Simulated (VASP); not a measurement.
**Run report: Ba, geometry relaxation (part 1 of 2)**

The run: geometry relaxation of Ba (Im-3m, 1 atom in the cell). Method and program: Kohn-Sham DFT of a periodic cell, revPBE with D4, VASP PAW PBE potentials, recommended (VASP 6.6.1).

The structure derives from an entry of the Crystallography Open Database.

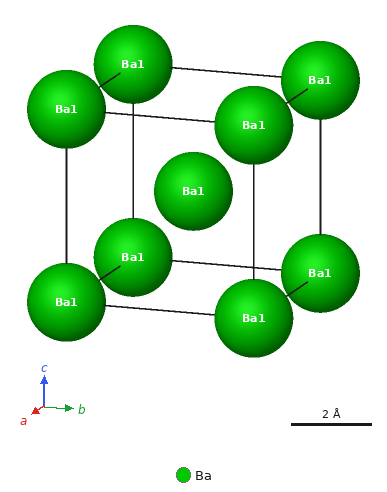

Fig. 1: The starting structure (spheres-only view of the cell 2 times as large as that of the calculation, set on its symmetry axes, seen slightly off an axis; atoms are numbered from 1 in the order of the input).

INCAR
```
PREC = Accurate
ENCUT = 800
EDIFF = 1E-7
ISMEAR = 0
SIGMA = 0.05
LREAL = False
LASPH = True
NELM = 60
ALGO = Normal
ISIF = 3
LWAVE = False
LCHARG = False
LNONCOLLINEAR = True
MAGMOM = 0.354 0.354 0
LORBIT = 11
GGA = RE
IVDW = 13
IBRION = 2
NSW = 60
EDIFFG = -0.05
```

KPOINTS
```
regular mesh
0
Gamma
  6 6 6
```

POSCAR
```
Ba
4.3414
   -0.577348320818      0.577348320818      0.577348320818
    0.577348320818     -0.577348320818      0.577348320818
    0.577348320818      0.577348320818     -0.577348320818
Ba
1
Direct
    0.0000000000      0.0000000000      0.0000000000
```

Run on 1 thread of Intel Xeon (Sapphire Rapids), 360 GiB of memory available, shared host.

Command:
```bash
cat potpaw_PBE.64/Ba_sv/POTCAR > POTCAR
mpirun -np 1 vasp_ncl > vasp.out
```

OSZICAR
```
N       E                     dE             d eps       ncg     rms          rms(c)
DAV:   1     0.823347708855E+02    0.82335E+02   -0.50341E+03  2448   0.128E+03
DAV:   2     0.465059434613E+01   -0.77684E+02   -0.74945E+02  3698   0.201E+02
DAV:   3    -0.148123985066E+01   -0.61318E+01   -0.60648E+01  3122   0.594E+01
DAV:   4    -0.166694008763E+01   -0.18570E+00   -0.18550E+00  3758   0.822E+00
DAV:   5    -0.166835114539E+01   -0.14111E-02   -0.14107E-02  3262   0.792E-01    0.201E+00
DAV:   6    -0.169650550300E+01   -0.28154E-01   -0.15087E-02  3096   0.110E+00    0.100E+00
DAV:   7    -0.169958377634E+01   -0.30783E-02   -0.14501E-02  2744   0.109E+00    0.463E-01
DAV:   8    -0.170203375491E+01   -0.24500E-02   -0.58332E-03  2864   0.817E-01    0.777E-02
DAV:   9    -0.170223795674E+01   -0.20420E-03   -0.28977E-04  3084   0.158E-01    0.450E-02
DAV:  10    -0.170232209416E+01   -0.84137E-04   -0.75716E-05  3066   0.861E-02    0.230E-02
DAV:  11    -0.170235113578E+01   -0.29042E-04   -0.40235E-05  2868   0.642E-02    0.526E-03
DAV:  12    -0.170235238096E+01   -0.12452E-05   -0.41293E-06  3370   0.180E-02    0.228E-03
DAV:  13    -0.170235235460E+01    0.26369E-07   -0.22737E-07  3034   0.388E-03
   1 F= -.18747018E+01 E0= -.18736272E+01  d E =-.187470E+01  mag=    -0.0000    -0.0000    -0.0000
       N       E                     dE             d eps       ncg     rms          rms(c)
DAV:   1    -0.171963794667E+01   -0.17286E-01   -0.40370E-01  2454   0.550E+00    0.503E-01
DAV:   2    -0.171032986681E+01    0.93081E-02   -0.25843E-02  2996   0.135E+00    0.269E-01
DAV:   3    -0.170632082867E+01    0.40090E-02   -0.21256E-02  3130   0.111E+00    0.857E-02
DAV:   4    -0.170636282380E+01   -0.41995E-04   -0.12282E-03  2984   0.230E-01    0.502E-02
DAV:   5    -0.170645769239E+01   -0.94869E-04   -0.65519E-05  3036   0.853E-02    0.120E-02
DAV:   6    -0.170645698825E+01    0.70414E-06   -0.97053E-06  3160   0.333E-02    0.253E-03
DAV:   7    -0.170645712769E+01   -0.13945E-06   -0.19298E-07  3210   0.390E-03    0.146E-03
DAV:   8    -0.170645775273E+01   -0.62504E-06   -0.19290E-07  2558   0.557E-03    0.208E-04
DAV:   9    -0.170645787512E+01   -0.12238E-06   -0.73405E-09  1358   0.643E-04    0.291E-04
DAV:  10    -0.170645787912E+01   -0.40063E-08   -0.18759E-09  1320   0.457E-04
   2 F= -.18760865E+01 E0= -.18749311E+01  d E =-.138473E-02  mag=     0.0000     0.0000     0.0000
       N       E                     dE             d eps       ncg     rms          rms(c)
DAV:   1    -0.172527162876E+01   -0.18814E-01   -0.47270E-01  2452   0.594E+00    0.542E-01
DAV:   2    -0.171445006198E+01    0.10822E-01   -0.30325E-02  2976   0.145E+00    0.291E-01
DAV:   3    -0.170975076047E+01    0.46993E-02   -0.24966E-02  3110   0.120E+00    0.923E-02
DAV:   4    -0.170980017087E+01   -0.49410E-04   -0.14522E-03  2938   0.250E-01    0.540E-02
DAV:   5    -0.170991253157E+01   -0.11236E-03   -0.78573E-05  2980   0.935E-02    0.120E-02
DAV:   6    -0.170991166736E+01    0.86421E-06   -0.11005E-05  3132   0.353E-02    0.240E-03
DAV:   7    -0.170991220236E+01   -0.53500E-06   -0.25536E-07  3210   0.464E-03    0.137E-03
DAV:   8    -0.170991271505E+01   -0.51269E-06   -0.12863E-07  2428   0.442E-03    0.293E-04
DAV:   9    -0.170991279914E+01   -0.84092E-07   -0.58483E-09  1328   0.561E-04
   3 F= -.18766620E+01 E0= -.18755260E+01  d E =-.196025E-02  mag=    -0.0000    -0.0000    -0.0000
```

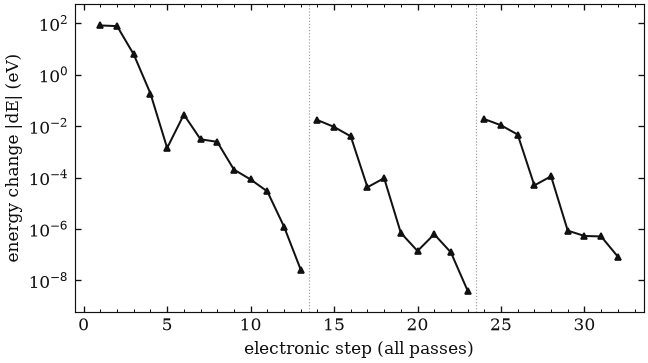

Fig. 2: Convergence of the self-consistent field: energy change |dE| against the electronic step. Each stretch between dotted lines is the SCF of one geometry step of a relaxation. The 3 ionic steps take 9 to 13 electronic steps each. The density is held fixed in the first few steps, and dE rises again when its update begins.

Parts of OUTCAR
```
PREC = Accurate
   ENCUT = 800
   EDIFF = 1E-7
   ISMEAR = 0
   LREAL = False
   LASPH = True
   NELM = 60
   ISIF = 3
   LNONCOLLINEAR = True
   LORBIT = 11
   GGA = RE
   IVDW = 13
   IBRION = 2
   NSW = 60
   EDIFFG = -0.05

 ion  position               nearest neighbor table
   1  0.000  0.000  0.000-

  LATTYP: Found a body centered cubic cell.
 ALAT       =     5.0130000000

  Lattice vectors:

 A1 = (  -2.5065000000,   2.5065000000,   2.5065000000)
 A2 = (   2.5065000000,  -2.5065000000,   2.5065000000)
 A3 = (   2.5065000000,   2.5065000000,  -2.5065000000)

Analysis of symmetry for initial positions (statically):
=====================================================================
 Subroutine PRICEL returns:
 Original cell was already a primitive cell.

 Routine SETGRP: Setting up the symmetry group for a
 body centered cubic supercell.

 Subroutine GETGRP returns: Found 48 space group operations
 (whereof 48 operations were pure point group operations)
 out of a pool of 48 trial point group operations.

The static configuration has the point symmetry O_h .

Analysis of symmetry for dynamics (positions and initial velocities):
=====================================================================
 Subroutine PRICEL returns:
 Original cell was already a primitive cell.

 Routine SETGRP: Setting up the symmetry group for a
 body centered cubic supercell.

 Subroutine GETGRP returns: Found 48 space group operations
 (whereof 48 operations were pure point group operations)
 out of a pool of 48 trial point group operations.

The dynamic configuration has the point symmetry O_h .

Analysis of structural, dynamic, and magnetic symmetry:
=====================================================================
 Subroutine PRICEL returns:
 Original cell was already a primitive cell.

 Routine SETGRP: Setting up the symmetry group for a
 body centered cubic supercell.

 Subroutine GETGRP returns: Found  4 space group operations
 (whereof  4 operations were pure point group operations)
 out of a pool of 48 trial point group operations.

The overall configuration has the point symmetry C_2h.

 Subroutine INISYM returns: Found  4 space group operations
 (whereof  4 operations are pure point group operations),
 and found     1 'primitive' translations

----------------------------------------------------------------------------------------

                                     Primitive cell

  volume of cell :      62.9888

  direct lattice vectors                    reciprocal lattice vectors
    -2.506500000  2.506500000  2.506500000     0.000000000  0.199481348  0.199481348
     2.506500000 -2.506500000  2.506500000     0.199481348  0.000000000  0.199481348
     2.506500000  2.506500000 -2.506500000     0.199481348  0.199481348  0.000000000

  length of vectors
     4.341385349  4.341385349  4.341385349     0.282109228  0.282109228  0.282109228

  position of ions in fractional coordinates (direct lattice)
     0.000000000  0.000000000  0.000000000

  ion indices of the primitive-cell ions
   primitive index   ion index
                 1           1

----------------------------------------------------------------------------------------

 KPOINTS: regular mesh

Automatic generation of k-mesh.
 Grid dimensions read from file:
 generate k-points for:    6    6    6

 Generating k-lattice:

  Cartesian coordinates                     Fractional coordinates (reciprocal lattice)
     0.000000000  0.033246891  0.033246891     0.166666667  0.000000000  0.000000000
     0.033246891  0.000000000  0.033246891     0.000000000  0.166666667  0.000000000
     0.033246891  0.033246891  0.000000000     0.000000000  0.000000000  0.166666667

  Length of vectors
     0.047018205  0.047018205  0.047018205

  Shift w.r.t. Gamma in fractional coordinates (k-lattice)
     0.000000000  0.000000000  0.000000000

 Subroutine IBZKPT returns following result:
 ===========================================

 Found     68 irreducible k-points:

 Following reciprocal coordinates:
            Coordinates               Weight
  0.000000  0.000000  0.000000      1.000000
  0.166667  0.000000  0.000000      4.000000
  0.000000  0.166667  0.000000      4.000000
  0.000000  0.000000  0.166667      2.000000
  0.166667 -0.166667  0.000000      2.000000
  0.333333  0.000000  0.000000      4.000000
  0.000000  0.333333  0.000000      4.000000
  0.000000  0.000000  0.333333      2.000000
  0.333333 -0.333333  0.000000      2.000000
  0.500000  0.000000  0.000000      2.000000
  0.000000  0.500000  0.000000      2.000000
  0.000000  0.000000  0.500000      1.000000
  0.500000  0.500000  0.000000      1.000000
  0.166667  0.166667  0.000000      4.000000
 -0.000000  0.166667  0.166667      4.000000
  0.166667 -0.000000  0.166667      4.000000
  0.333333  0.000000 -0.166667      2.000000
  0.333333 -0.166667  0.000000      4.000000
  0.000000  0.333333 -0.166667      2.000000
 -0.166667  0.333333 -0.166667      4.000000
  0.333333  0.166667  0.000000      4.000000
  0.000000  0.333333  0.166667      4.000000
  0.166667  0.000000  0.333333      4.000000
  0.500000  0.000000 -0.333333      4.000000
 [... further k-points ...]
   k-points           NKPTS =     68   k-points in BZ     NKDIM =     68   number of bands    NBANDS=     18
   number of dos      NEDOS =    301   number of ions     NIONS =      1
   total plane-waves  NPLWV =  64000
   dimension x,y,z NGX =    40 NGY =   40 NGZ =   40
   dimension x,y,z NGXF=    80 NGYF=   80 NGZF=   80
   ions per type =               1
   NGX,Y,Z   is equivalent  to a cutoff of  15.32, 15.32, 15.32 a.u.
   NGXF,Y,Z  is equivalent  to a cutoff of  30.63, 30.63, 30.63 a.u.
 SYSTEM =  unknown system
   PREC   = accura    normal or accurate (medium, high low for compatibility)
   ISTART =      0    job   : 0-new  1-cont  2-samecut
   ICHARG =      2    charge: 1-file 2-atom 10-const
   ISPIN  =      1    spin polarized calculation?
   LNONCOLLINEAR =      T non collinear calculations
   LSORBIT =      F    spin-orbit coupling
   LASPH  =      T    aspherical Exc in radial PAW
   ENCUT  =  800.0 eV  58.80 Ry    7.67 a.u.  10.01 10.01 10.01*2*pi/ulx,y,z
   NELM   =     60;   NELMIN=  2; NELMDL= -5     # of ELM steps
   EDIFF  = 0.1E-06   stopping-criterion for ELM
   LREAL  =      F    real-space projection
   EDIFFG = -.5E-01   stopping-criterion for IOM
   NSW    =     60    number of steps for IOM
   IBRION =      2    ionic relax: 0-MD 1-quasi-New 2-CG
   NFREE  =      1    steps in history (QN), initial steepest desc. (CG)
   ISIF   =      3    stress and relaxation
   ISYM   =      2    0-nonsym 1-usesym 2-fastsym
   POTIM  = 0.5000    time-step for ionic-motion
   TEBEG  =    0.0;   TEEND  =   0.0 temperature during run
   PSTRESS=    0.0 pullay stress
   NELECT =      10.0000    total number of electrons
   NUPDOWN=      -1.0000    fix difference up-down
   EMIN   =  10.00;   EMAX   =-10.00  energy-range for DOS
   EFERMI =   0.00;   METHOD = LEGACY
   ISMEAR =     0;   SIGMA  =   0.05  broadening in eV -4-tet -1-fermi 0-gaus
   EFERMI_NEDOS =   21; number of points for ismear=-14 and -15
   IALGO  =     38    algorithm
   IMIX   =      4    mixing-type and parameters
     AMIX     =   0.40;   BMIX     =  1.00
     AMIX_MAG =   1.60;   BMIX_MAG =  1.00
  volume/ion in A,a.u.               =      62.99       425.07
  Fermi-wavevector in a.u.,A,eV,Ry     =   0.886449  1.675146 10.691349  0.785792
  Thomas-Fermi vector in A             =   2.007617
   LORBIT       =     11    0 simple, 1 ext, 2 COOP (PROOUT), +10 PAW based schemes
   GGA     = RE    functional components
   LHFCALC =     F    Hartree Fock is set to
   AEXX    =    0.0000 exact exchange contribution
   IVDW    =    13    specifies the selected vdW correction
   VDW_S6         =  1.00000000  s6, scaling of the dipole-dipole dispersion
   VDW_S8         =  1.74676530  s8, scaling of the dipole-quadrupole dispersion
   VDW_A1         =  0.53634900  a1, scaling of the critical radii
   VDW_A2         =  3.07261485  a2, offset of the critical radii
   VDW_S9         =  1.00000000  s9, scaling of the three-body dispersion
   VDW_RADIUS     = 31.75063494  two-body interaction cutoff (in Angstroms)
   VDW_CNRADIUS   = 15.87531747  CN, coordination number cutoff (in Angstroms)
   LEPSILON=     F    determine dielectric tensor
   LRPA    =     F    only Hartree local field effects (RPA)
 conjugate gradient relaxation of ions
```
